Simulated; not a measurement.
# Vibrational modes of Ti

Titanium (Ti, space group P6/mmm, No. 191). The arrows show how the atoms move in two of the vibrations at the zone centre; half a period later all arrows turn round. Modes computed with PBEsol by linear response (a plane-wave cutoff of 420 eV and 12 × 12 × 18 k-points), at the computed lattice constants.

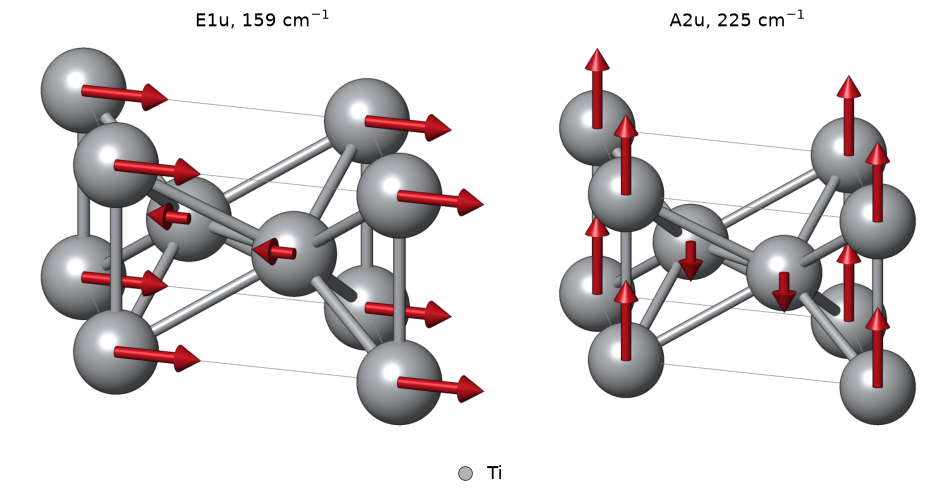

- The E1u mode at 159 cm⁻¹ is twofold, so the motion can also point elsewhere.
- The A2u mode at 225 cm⁻¹.

This is not the usual form of Ti, which has the space group P6₃/mmc.

Run time: 64 s on 8 threads of Arm Neoverse N1, shared host (DFPT phonons, PBEsol, Ti, 3 atoms, k-mesh 12×12×18, cutoff 420 eV).
